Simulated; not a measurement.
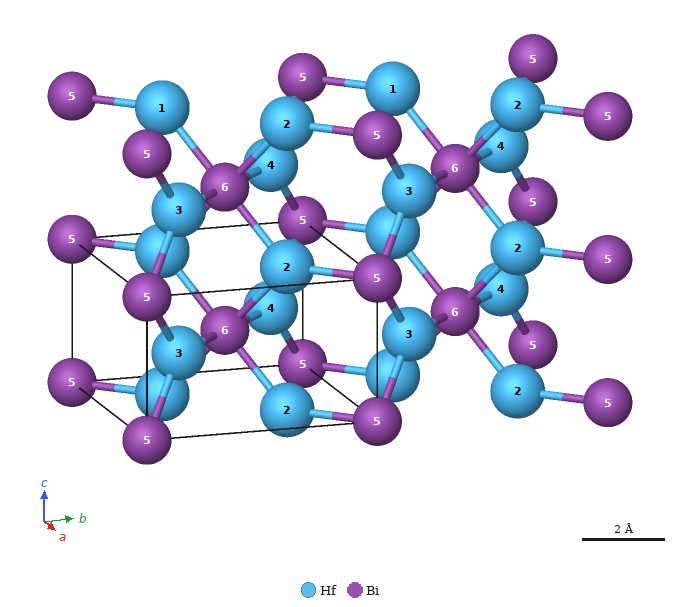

Figure 1. The starting structure (ball-and-stick view of the cell of the calculation, repeated 1 × 2 × 2, seen slightly off an axis; atoms are numbered from 1 in the order of the input). An atom can appear more than once, as a periodic image. Near neighbours in the periodic cell (some may lie outside the picture): Hf has 3 Bi at 2.50 to 2.51 Å; Bi has 6 Hf at 2.50 to 2.51 Å.

Geometry relaxation, with input and output: Hf2Bi (part 1 of 2)

- system: Hf2Bi (6 atoms in the cell)
- method: DFT r2SCAN, scalar-relativistic, plane waves, PAW, no spin polarisation

The structure was made by swapping elements on the sites of another compound; it need not be a known phase. It belongs to a series of runs on one base structure; here: N -> Bi on all its sites, cell and atoms relaxed. Figures and captions count atoms from 1; the log counts them from 0 in places.

Input file
```yaml
crystal:
  lattice:
    - [5.9767721763, 0.0, 0.0]
    - [0.0, 5.9767721763, 0.0]
    - [0.0, 0.0, 3.6477072281]
  atoms:
    - { symbol: Hf, position: [0.2954865868, 0.2954865868, 0.0] }
    - { symbol: Hf, position: [0.7045134132, 0.7045134132, 0.0] }
    - { symbol: Hf, position: [0.7954865868, 0.2045134132, 0.5] }
    - { symbol: Hf, position: [0.2045134132, 0.7954865868, 0.5] }
    - { symbol: Bi, position: [0.0, 0.0, 0.0] }
    - { symbol: Bi, position: [0.5, 0.5, 0.5] }
basis:
  ecutwfc: 500
kpoints:
  mp_grid: { grid: [4, 4, 6] }
hamiltonian:
  xc: r2scan
scf:
  occupations: { method: gaussian, width: 0.1 }
output:
  forces: true
  stress: true
  eigenvalues: true
relax:
  adjacent_minimum: "off"
  f_tol: 0.05
  max_steps: 60
  cell: { stress_tol: 0.5 }
```

Run on 1 thread of Intel Xeon @ 2.50GHz (Skylake/Cascade Lake), 189 GiB of memory available, shared host.

Run as:
```bash
dft run input.yaml --threads 1 --pin off --max-ram 2560MiB --backend cpu --events-out ev --progress --plain --runs-dir out
```

The program's output
```
Engine: dft, x86_64-unknown-linux-gnu
Pseudopotentials: kind: paw
Pseudopotential: Hf, paw, valence charge 26, recommended cutoff 500 eV (meta_gga), Hf.paw
Pseudopotential: Bi, paw, valence charge 15, recommended cutoff 500 eV (meta_gga), Bi.paw
Functional definition: r2SCAN
  parameter k0 = 0.174
  parameter k1 = 0.065
  parameter a1 = 4.9479
  exchange = r2scan_x(k0 = k0, k1 = k1, a1 = a1)
  correlation = r2scan_c
Crystal: 6 atoms, lattice volume = 130.303 Å³
Basis set: ecut = 500 eV, 3313 PW (Γ), exchange–correlation on 180×180×108 points (64 copies of the dense FFT grid, shifted against one another)
Bands: 81, of which v1, the nominal top of the filled ones, is band 67 counted from 1 (66 counted from 0)
Symmetry: 16 space group operations
Space group: P42/mnm (ITA 136), of the structure as read, at distance tolerance 5.1e-5 Å
k-points: 24 of 96
Non-local potential: Hf, projectors of the file, l = 0: 3, l = 1: 2, l = 2: 2, l = 3: 3
Non-local potential: Bi, projectors of the file, l = 0: 2, l = 1: 2, l = 2: 2, l = 3: 2
PAW form: soft (Blöchl's): semilocal exchange-correlation on the pseudo side does not see the compensation charge
PAW frozen core: Hf, regenerated for the run's functional (the file was generated under x = pbe(κ = 0.804, μ = 0.2195149727645171), c = pbe(β = 0.06672455060314922))
PAW frozen core: Bi, regenerated for the run's functional (the file was generated under x = pbe(κ = 0.804, μ = 0.2195149727645171), c = pbe(β = 0.06672455060314922))
PAW one-centre angular grid: Hf, 974 points (default); XC on 160 Gauss nodes
PAW one-centre angular grid: Bi, 590 points (default); XC on 160 Gauss nodes
Initial density: superposition of atomic densities (neutral atoms: chi_scale 0, normalization atom), corrected by the library's trained network
Initial wavefunctions: pseudopotential atomic-orbital guess
Functional: x = r2scan, c = r2scan; τ floored in thin density (d = 2e-4 eV/Å³)
SCF iter   1: F=—  HF=-87742.815001 eV  |F-HF|=—  |Δ(HF+E_count)|=         —  Δρ=9.41e-3  dr2=8.41e-2  dr2_τ=1.56e-1  ethr=1.77e-3  ⟨swp⟩=5.6  Hψ=6442  notcnv=0  defer=43
preconditioner: auto → Kerker (q_TF=auto, 2.741 Å⁻¹)  [metal: Δε(μ)=0.079 eV  Ē_g=19.666 eV  σ=0.100 eV  W_gap=0.42  n_scr=46 (ndim 8)  ℏωp=36.5 eV  f_vac=0.000  D(μ)=3.19/eV (n_scr^D=22)]
SCF iter   2: F=—  HF=-87743.043899 eV  |F-HF|=—  |Δ(HF+E_count)|=   2.29e-1  Δρ=4.50e-3  dr2=2.79e-2  dr2_τ=4.10e-3  ethr=6.28e-5  ⟨swp⟩=2.0  Hψ=4051  notcnv=0  defer=149
SCF iter   3: F=—  HF=-87743.038342 eV  |F-HF|=—  |Δ(HF+E_count)|=   5.56e-3  Δρ=3.77e-3  dr2=1.93e-2  dr2_τ=4.72e-4  ethr=2.08e-5  ⟨swp⟩=2.0  Hψ=2494  notcnv=0  defer=149
SCF iter   4: F=—  HF=-87743.042232 eV  |F-HF|=—  |Δ(HF+E_count)|=   3.89e-3  Δρ=8.52e-4  dr2=1.93e-3  dr2_τ=6.14e-5  ethr=1.44e-5  ⟨swp⟩=2.0  Hψ=2910  notcnv=0  defer=149
SCF iter   5: F=—  HF=-87743.042166 eV  |F-HF|=—  |Δ(HF+E_count)|=   6.61e-5  Δρ=2.90e-4  dr2=2.69e-4  dr2_τ=1.46e-5  ethr=1.44e-6  ⟨swp⟩=2.0  Hψ=2063  notcnv=0  defer=149
SCF iter   6: F=—  HF=-87743.042135 eV  |F-HF|=—  |Δ(HF+E_count)|=   3.07e-5  Δρ=8.40e-5  dr2=1.51e-5  dr2_τ=3.37e-7  ethr=2.01e-7  ⟨swp⟩=2.0  Hψ=3118  notcnv=0  defer=149
SCF iter   7: F=—  HF=-87743.042147 eV  |F-HF|=—  |Δ(HF+E_count)|=   1.19e-5  Δρ=2.69e-5  dr2=1.85e-6  dr2_τ=8.02e-8  ethr=1.13e-8  ⟨swp⟩=2.0  Hψ=3407  notcnv=0  defer=149
SCF iter   8: F=—  HF=-87743.042147 eV  |F-HF|=—  |Δ(HF+E_count)|=   1.96e-7  Δρ=7.86e-6  dr2=1.09e-7  dr2_τ=1.94e-8  ethr=1.38e-9  ⟨swp⟩=2.0  Hψ=3407  notcnv=0  defer=149
SCF iter   9: F=-87743.042147 eV  HF=-87743.042147 eV  |F-HF|=4.21e-9  |Δ(HF+E_count)|=   6.56e-8  Δρ=2.69e-6  dr2=1.01e-8  dr2_τ=9.42e-10  ethr=7.46e-11  ⟨swp⟩=10.8  Hψ=9068  notcnv=0
SCF 1 converged in 9 iterations: F = -87743.042147 eV  dr2 = 1.01e-8
  greatest PAW one-centre occupation: 0.998 electrons in one spin orbital (limit 2), on the Hf atom at site 1 (counted from 0), in its partial waves of l = 3
relax step   1: F+E_penalty+E_count = -87743.04214725 eV  Δ(F+E_penalty+E_count) = +0.000e0 eV  max|allowed force component| = 9.243e-1 eV/Å  Δτ_max = 0.0000 Å  P = +50.077 GPa  Ω = 130.303 Å³  (9 SCF iters, dr2 threshold 1.00e-7 eV, accepted)
Crystal: 6 atoms, lattice volume = 148.786 Å³
Basis set: ecut = 500 eV, 3761 PW (Γ), exchange–correlation on 180×180×108 points (64 copies of the dense FFT grid, shifted against one another)
Initial density: handed on by an earlier stage of this run
Initial wavefunctions: those handed on with the density
iter 1 solved again at ethr=1.66e-4 eV; its pass at ethr=3.10e-3 eV (dr2=2.22e-1 eV) is discarded
SCF iter   1: F=—  HF=-87745.175222 eV  |F-HF|=—  |Δ(HF+E_count)|=         —  Δρ=1.01e-2  dr2=2.23e-1  dr2_τ=1.89e0  ethr=1.66e-4  ⟨swp⟩=1.5  Hψ=10992  notcnv=0
preconditioner: auto → Kerker (q_TF=auto, 2.681 Å⁻¹)  [metal: Δε(μ)=0.058 eV  Ē_g=19.256 eV  σ=0.100 eV  W_gap=0.32  n_scr=46 (ndim 8)  ℏωp=34.2 eV  f_vac=0.000  D(μ)=2.85/eV (n_scr^D=10)]
SCF iter   2: F=—  HF=-87747.071285 eV  |F-HF|=—  |Δ(HF+E_count)|=    1.90e0  Δρ=5.22e-3  dr2=6.71e-2  dr2_τ=1.64e-3  ethr=1.66e-4  ⟨swp⟩=2.0  Hψ=3888  notcnv=0
SCF iter   3: F=—  HF=-87747.051879 eV  |F-HF|=—  |Δ(HF+E_count)|=   1.94e-2  Δρ=1.69e-3  dr2=7.76e-3  dr2_τ=1.00e-3  ethr=5.01e-5  ⟨swp⟩=2.0  Hψ=3552  notcnv=0
SCF iter   4: F=—  HF=-87747.050782 eV  |F-HF|=—  |Δ(HF+E_count)|=   1.10e-3  Δρ=7.54e-4  dr2=1.49e-3  dr2_τ=1.46e-4  ethr=5.79e-6  ⟨swp⟩=2.0  Hψ=3192  notcnv=0
SCF iter   5: F=—  HF=-87747.051327 eV  |F-HF|=—  |Δ(HF+E_count)|=   5.45e-4  Δρ=5.60e-4  dr2=4.89e-4  dr2_τ=5.19e-5  ethr=1.11e-6  ⟨swp⟩=2.0  Hψ=3564  notcnv=0
SCF iter   6: F=—  HF=-87747.051089 eV  |F-HF|=—  |Δ(HF+E_count)|=   2.37e-4  Δρ=2.88e-4  dr2=2.28e-4  dr2_τ=4.28e-6  ethr=3.65e-7  ⟨swp⟩=2.0  Hψ=3525  notcnv=0
SCF iter   7: F=—  HF=-87747.051041 eV  |F-HF|=—  |Δ(HF+E_count)|=   4.86e-5  Δρ=1.67e-4  dr2=2.96e-5  dr2_τ=8.27e-6  ethr=1.70e-7  ⟨swp⟩=2.0  Hψ=3551  notcnv=0
SCF iter   8: F=—  HF=-87747.051038 eV  |F-HF|=—  |Δ(HF+E_count)|=   3.03e-6  Δρ=4.36e-5  dr2=5.04e-6  dr2_τ=5.75e-7  ethr=2.21e-8  ⟨swp⟩=2.0  Hψ=3533  notcnv=0
SCF iter   9: F=—  HF=-87747.051036 eV  |F-HF|=—  |Δ(HF+E_count)|=   1.22e-6  Δρ=2.84e-5  dr2=1.10e-6  dr2_τ=1.00e-7  ethr=3.76e-9  ⟨swp⟩=2.0  Hψ=3197  notcnv=0
SCF iter  10: F=-87747.051036 eV  HF=-87747.051036 eV  |F-HF|=1.01e-8  |Δ(HF+E_count)|=   6.40e-8  Δρ=6.54e-6  dr2=4.95e-8  dr2_τ=5.58e-9  ethr=4.48e-10  ⟨swp⟩=7.7  Hψ=10137  notcnv=0
SCF 2 converged in 10 iterations: F = -87747.051036 eV  dr2 = 4.95e-8
  greatest PAW one-centre occupation: 0.998 electrons in one spin orbital (limit 2), on the Hf atom at site 3 (counted from 0), in its partial waves of l = 3
relax step   2: F+E_penalty+E_count = -87747.05103647 eV  Δ(F+E_penalty+E_count) = -4.009e0 eV  max|allowed force component| = 4.547e-2 eV/Å  Δτ_max = 0.0266 Å  P = +21.214 GPa  Ω = 148.786 Å³  energy of the carried Pulay correction = -3.744e-3 eV  (10 SCF iters, dr2 threshold 6.00e-7 eV, accepted)
Crystal: 6 atoms, lattice volume = 166.089 Å³
Basis set: ecut = 500 eV, 4171 PW (Γ), exchange–correlation on 180×180×108 points (64 copies of the dense FFT grid, shifted against one another)
iter 1 solved again at ethr=7.79e-5 eV; its pass at ethr=3.10e-3 eV (dr2=1.04e-1 eV) is discarded
SCF iter   1: F=—  HF=-87747.192745 eV  |F-HF|=—  |Δ(HF+E_count)|=         —  Δρ=6.59e-3  dr2=1.05e-1  dr2_τ=1.05e0  ethr=7.79e-5  ⟨swp⟩=2.0  Hψ=11807  notcnv=0
preconditioner: auto → Kerker (q_TF=auto, 2.632 Å⁻¹)  [metal: Δε(μ)=0.093 eV  Ē_g=15.294 eV  σ=0.100 eV  W_gap=0.48  n_scr=46 (ndim 8)  ℏωp=29.1 eV  f_vac=0.000  D(μ)=2.64/eV (n_scr^D=10)]
SCF iter   2: F=—  HF=-87748.458688 eV  |F-HF|=—  |Δ(HF+E_count)|=    1.27e0  Δρ=3.41e-3  dr2=3.06e-2  dr2_τ=8.11e-4  ethr=7.79e-5  ⟨swp⟩=2.2  Hψ=3901  notcnv=0
SCF iter   3: F=—  HF=-87748.449785 eV  |F-HF|=—  |Δ(HF+E_count)|=   8.90e-3  Δρ=9.83e-4  dr2=2.50e-3  dr2_τ=3.70e-4  ethr=2.28e-5  ⟨swp⟩=2.2  Hψ=3205  notcnv=0
SCF iter   4: F=—  HF=-87748.449602 eV  |F-HF|=—  |Δ(HF+E_count)|=   1.83e-4  Δρ=5.00e-4  dr2=3.62e-4  dr2_τ=1.14e-4  ethr=1.86e-6  ⟨swp⟩=2.5  Hψ=3708  notcnv=0
SCF iter   5: F=—  HF=-87748.449852 eV  |F-HF|=—  |Δ(HF+E_count)|=   2.50e-4  Δρ=2.06e-4  dr2=1.09e-4  dr2_τ=5.64e-6  ethr=2.70e-7  ⟨swp⟩=2.2  Hψ=3702  notcnv=0
SCF iter   6: F=—  HF=-87748.449797 eV  |F-HF|=—  |Δ(HF+E_count)|=   5.45e-5  Δρ=1.24e-4  dr2=3.66e-5  dr2_τ=9.93e-7  ethr=8.12e-8  ⟨swp⟩=2.5  Hψ=4036  notcnv=0
SCF iter   7: F=—  HF=-87748.449792 eV  |F-HF|=—  |Δ(HF+E_count)|=   5.07e-6  Δρ=5.07e-5  dr2=1.01e-5  dr2_τ=1.17e-7  ethr=2.73e-8  ⟨swp⟩=2.4  Hψ=3557  notcnv=0
SCF iter   8: F=—  HF=-87748.449791 eV  |F-HF|=—  |Δ(HF+E_count)|=   1.17e-6  Δρ=2.53e-5  dr2=7.86e-7  dr2_τ=8.17e-8  ethr=7.51e-9  ⟨swp⟩=2.0  Hψ=3258  notcnv=0
SCF iter   9: F=-87748.449791 eV  HF=-87748.449791 eV  |F-HF|=5.29e-8  |Δ(HF+E_count)|=   2.23e-7  Δρ=6.00e-6  dr2=9.47e-8  dr2_τ=1.11e-9  ethr=4.48e-10  ⟨swp⟩=8.0  Hψ=10099  notcnv=0
SCF 3 converged in 9 iterations: F = -87748.449791 eV  dr2 = 9.47e-8
relax step   3: F+E_penalty+E_count = -87748.44979138 eV  Δ(F+E_penalty+E_count) = -1.399e0 eV  max|allowed force component| = 4.615e-2 eV/Å  Δτ_max = 0.0078 Å  P = +6.053 GPa  Ω = 166.089 Å³  energy of the carried Pulay correction = -6.830e-3 eV  (9 SCF iters, dr2 threshold 6.00e-7 eV, accepted)
Crystal: 6 atoms, lattice volume = 174.179 Å³
Basis set: ecut = 500 eV, 4403 PW (Γ), exchange–correlation on 180×180×108 points (64 copies of the dense FFT grid, shifted against one another)
iter 1 solved again at ethr=1.25e-5 eV; its pass at ethr=3.10e-3 eV (dr2=1.68e-2 eV) is discarded
SCF iter   1: F=—  HF=-87748.375080 eV  |F-HF|=—  |Δ(HF+E_count)|=         —  Δρ=2.74e-3  dr2=1.86e-2  dr2_τ=2.17e-1  ethr=1.25e-5  ⟨swp⟩=3.0  Hψ=10754  notcnv=0
preconditioner: auto → Kerker (q_TF=auto, 2.612 Å⁻¹)  [metal: Δε(μ)=0.068 eV  Ē_g=15.138 eV  σ=0.100 eV  W_gap=0.35  n_scr=46 (ndim 8)  ℏωp=28.4 eV  f_vac=0.000  D(μ)=2.73/eV (n_scr^D=10)]
SCF iter   2: F=—  HF=-87748.631812 eV  |F-HF|=—  |Δ(HF+E_count)|=   2.57e-1  Δρ=1.39e-3  dr2=4.50e-3  dr2_τ=1.95e-4  ethr=1.25e-5  ⟨swp⟩=2.0  Hψ=3888  notcnv=0
SCF iter   3: F=—  HF=-87748.630865 eV  |F-HF|=—  |Δ(HF+E_count)|=   9.46e-4  Δρ=4.29e-4  dr2=4.79e-4  dr2_τ=2.54e-5  ethr=3.36e-6  ⟨swp⟩=2.0  Hψ=3295  notcnv=0
SCF iter   4: F=—  HF=-87748.630805 eV  |F-HF|=—  |Δ(HF+E_count)|=   6.02e-5  Δρ=1.83e-4  dr2=4.67e-5  dr2_τ=1.23e-5  ethr=3.57e-7  ⟨swp⟩=2.1  Hψ=3692  notcnv=0
SCF iter   5: F=—  HF=-87748.630820 eV  |F-HF|=—  |Δ(HF+E_count)|=   1.46e-5  Δρ=9.04e-5  dr2=1.27e-5  dr2_τ=1.19e-6  ethr=3.49e-8  ⟨swp⟩=2.8  Hψ=4156  notcnv=0
SCF iter   6: F=—  HF=-87748.630827 eV  |F-HF|=—  |Δ(HF+E_count)|=   7.25e-6  Δρ=3.79e-5  dr2=2.64e-6  dr2_τ=1.30e-7  ethr=9.47e-9  ⟨swp⟩=2.9  Hψ=4566  notcnv=0
SCF iter   7: F=-87748.630827 eV  HF=-87748.630827 eV  |F-HF|=1.08e-7  |Δ(HF+E_count)|=   4.80e-8  Δρ=1.17e-5  dr2=4.53e-7  dr2_τ=2.02e-8  ethr=4.48e-10  ⟨swp⟩=8.7  Hψ=10184  notcnv=0
SCF 4 converged in 7 iterations: F = -87748.630827 eV  dr2 = 4.53e-7
relax step   4: F+E_penalty+E_count = -87748.63082688 eV  Δ(F+E_penalty+E_count) = -1.810e-1 eV  max|allowed force component| = 1.973e-2 eV/Å  Δτ_max = 0.0096 Å  P = +1.299 GPa  Ω = 174.179 Å³  energy of the carried Pulay correction = -8.154e-3 eV  (7 SCF iters, dr2 threshold 6.00e-7 eV, accepted)
Crystal: 6 atoms, lattice volume = 176.903 Å³
Basis set: ecut = 500 eV, 4467 PW (Γ), exchange–correlation on 180×180×108 points (64 copies of the dense FFT grid, shifted against one another)
iter 1 solved again at ethr=1.53e-6 eV; its pass at ethr=3.10e-3 eV (dr2=2.05e-3 eV) is discarded
SCF iter   1: F=—  HF=-87748.608218 eV  |F-HF|=—  |Δ(HF+E_count)|=         —  Δρ=9.90e-4  dr2=2.16e-3  dr2_τ=3.15e-2  ethr=1.53e-6  ⟨swp⟩=2.9  Hψ=10818  notcnv=0
preconditioner: auto → Kerker (q_TF=auto, 2.605 Å⁻¹)  [metal: Δε(μ)=0.067 eV  Ē_g=15.081 eV  σ=0.100 eV  W_gap=0.33  n_scr=46 (ndim 8)  ℏωp=28.2 eV  f_vac=0.000  D(μ)=2.80/eV (n_scr^D=10)]
SCF iter   2: F=—  HF=-87748.641190 eV  |F-HF|=—  |Δ(HF+E_count)|=   3.30e-2  Δρ=4.87e-4  dr2=4.73e-4  dr2_τ=2.81e-5  ethr=1.53e-6  ⟨swp⟩=2.2  Hψ=3572  notcnv=0
SCF iter   3: F=—  HF=-87748.641108 eV  |F-HF|=—  |Δ(HF+E_count)|=   8.17e-5  Δρ=1.65e-4  dr2=6.64e-5  dr2_τ=2.61e-6  ethr=3.53e-7  ⟨swp⟩=2.2  Hψ=3469  notcnv=0
SCF iter   4: F=—  HF=-87748.641097 eV  |F-HF|=—  |Δ(HF+E_count)|=   1.07e-5  Δρ=5.93e-5  dr2=5.42e-6  dr2_τ=1.32e-6  ethr=4.95e-8  ⟨swp⟩=2.0  Hψ=3548  notcnv=0
SCF iter   5: F=—  HF=-87748.641098 eV  |F-HF|=—  |Δ(HF+E_count)|=   8.06e-7  Δρ=2.90e-5  dr2=1.18e-6  dr2_τ=1.10e-7  ethr=4.04e-9  ⟨swp⟩=2.5  Hψ=4013  notcnv=0
SCF iter   6: F=-87748.641099 eV  HF=-87748.641099 eV  |F-HF|=1.46e-8  |Δ(HF+E_count)|=   8.84e-7  Δρ=1.11e-5  dr2=2.21e-7  dr2_τ=9.94e-9  ethr=4.48e-10  ⟨swp⟩=8.1  Hψ=10371  notcnv=0
SCF 5 converged in 6 iterations: F = -87748.641099 eV  dr2 = 2.21e-7
relax step   5: F+E_penalty+E_count = -87748.64109916 eV  Δ(F+E_penalty+E_count) = -1.027e-2 eV  max|allowed force component| = 2.026e-3 eV/Å  Δτ_max = 0.0057 Å  P = -0.052 GPa  Ω = 176.903 Å³  energy of the carried Pulay correction = -8.585e-3 eV  (6 SCF iters, dr2 threshold 6.00e-7 eV, accepted)
Basis set: ecut = 500 eV, 4467 PW (Γ), exchange–correlation on 192×192×120 points (64 copies of the dense FFT grid, shifted against one another)
Initial wavefunctions: pseudopotential atomic-orbital guess (no wavefunctions were taken with the density)
iter 1 solved again at ethr=1.35e-7 eV; its pass at ethr=3.10e-3 eV (dr2=1.81e-4 eV) is discarded
SCF iter   1: F=—  HF=-87748.642526 eV  |F-HF|=—  |Δ(HF+E_count)|=         —  Δρ=8.41e-4  dr2=5.68e-5  dr2_τ=2.32e-4  ethr=1.35e-7  ⟨swp⟩=3.8  Hψ=11869  notcnv=0
preconditioner: auto → Kerker (q_TF=auto, 2.605 Å⁻¹)  [metal: Δε(μ)=0.072 eV  Ē_g=15.065 eV  σ=0.100 eV  W_gap=0.35  n_scr=46 (ndim 8)  ℏωp=28.2 eV  f_vac=0.000  D(μ)=2.83/eV (n_scr^D=10)]
SCF iter   2: F=—  HF=-87748.649847 eV  |F-HF|=—  |Δ(HF+E_count)|=   7.32e-3  Δρ=4.30e-4  dr2=1.59e-5  dr2_τ=9.67e-5  ethr=4.24e-8  ⟨swp⟩=2.0  Hψ=3485  notcnv=0
SCF iter   3: F=—  HF=-87748.652151 eV  |F-HF|=—  |Δ(HF+E_count)|=   2.30e-3  Δρ=1.73e-4  dr2=3.38e-6  dr2_τ=1.54e-5  ethr=1.19e-8  ⟨swp⟩=2.0  Hψ=2939  notcnv=0
SCF iter   4: F=—  HF=-87748.652702 eV  |F-HF|=—  |Δ(HF+E_count)|=   5.51e-4  Δρ=1.74e-5  dr2=4.20e-7  dr2_τ=6.79e-8  ethr=2.52e-9  ⟨swp⟩=2.0  Hψ=3056  notcnv=0
SCF iter   5: F=—  HF=-87748.652703 eV  |F-HF|=—  |Δ(HF+E_count)|=   8.11e-7  Δρ=4.76e-6  dr2=6.92e-8  dr2_τ=1.01e-9  ethr=3.13e-10  ⟨swp⟩=2.2  Hψ=3152  notcnv=0
SCF iter   6: F=—  HF=-87748.652703 eV  |F-HF|=—  |Δ(HF+E_count)|=   3.64e-8  Δρ=1.69e-6  dr2=1.04e-8  dr2_τ=1.31e-10  ethr=5.17e-11  ⟨swp⟩=2.1  Hψ=2398  notcnv=0
SCF iter   7: F=-87748.652703 eV  HF=-87748.652703 eV  |F-HF|=6.11e-10  |Δ(HF+E_count)|=   4.90e-9  Δρ=4.28e-7  dr2=1.10e-9  dr2_τ=1.47e-11  ethr=4.48e-12  ⟨swp⟩=4.3  Hψ=6893  notcnv=0
SCF 6 converged in 7 iterations: F = -87748.652703 eV  dr2 = 1.10e-9
relax step   6: F+E_penalty+E_count = -87748.65270257 eV  Δ(F+E_penalty+E_count) = -1.160e-2 eV  max|allowed force component| = 2.125e-3 eV/Å  Δτ_max = 0.0000 Å  P = -0.047 GPa  Ω = 176.903 Å³  stress off target by 4.86e-2 GPa  SCF on the basis re-selected at this cell (its energy is not comparable with the rows above)  (7 SCF iters)
```

The r2SCAN cell relaxation behind this (6 atoms in its input) needed 7.9 min (wall time) on one thread of Intel Xeon at 2.5 GHz (Skylake/Cascade Lake). The machine was shared with other jobs. The program was a development build.
